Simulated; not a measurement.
# Magnetic orders of NiO

NiO in the cubic space group Fm3̄m, a = 4.172 Å. Several collinear patterns were run to self-consistency, and a Heisenberg model was made from the exchange couplings of one of them. Level: LDA+U, with U = 6 eV on Ni d.

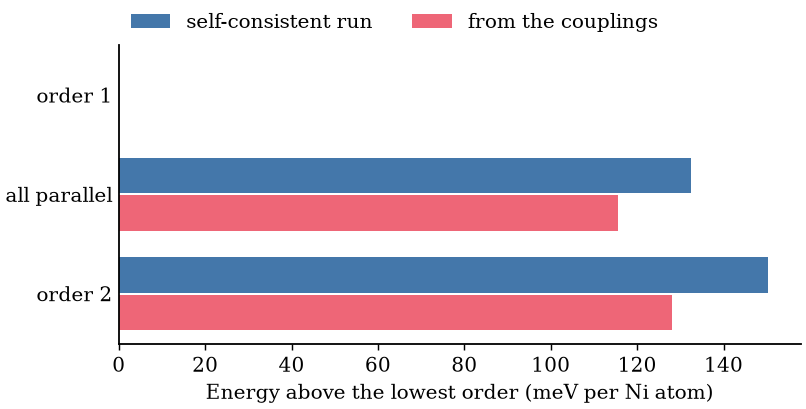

The table tells how many Ni neighbours at a given distance are antiparallel, for the strongest couplings that tell these orders apart (J in meV). Turning one neighbour from parallel to antiparallel adds 2J to the energy per atom.

| order | of 12 at 2.95 Å (J = 0.82) | of 6 at 4.17 Å (J = −10.4) | self-consistent (meV) | from couplings (meV) |
| --- | --- | --- | --- | --- |
| order 1 | 6 | 6 | 0.00 | 0.00 |
| all parallel | 0 | 0 | 132.5 | 115.5 |
| order 2 | 8 | 0 | 150.3 | 128.1 |

Of the three collinear orders, order 1 is lowest, 132.5 meV under the parallel one. By the couplings that comes mainly from the neighbours at 4.17 Å, of which 6 point the other way in order 1 and none in the parallel one. Order 2 costs the most, 150.3 meV. Other patterns weren't tried. The couplings were taken from small rotations of the moments in the lowest state alone, yet they place the other orders to within 22.2 meV. The measured Néel temperature is about 523 K (arXiv:1210.6675).

Values given without a source come from calculations.

Measured cost of the runs behind these results (LDA+U, spin-polarised, NiO, cutoff 420 eV), all on 2 threads of Arm Neoverse V1, shared host:

| run | atoms | k-mesh | wall time |
| --- | --- | --- | --- |
| SCF | 2 | 12×12×12 | 7 s |
| SCF | 4 | 12×6×12 | 5.4 s |
| SCF | 4 | 12×12×6 | 5.4 s |
| SCF, exchange couplings and bands, from a saved state | 4 | 12×12×6 | 29 min |

Each time is that of one step. Some steps read the files of earlier runs, which need not all be listed here.
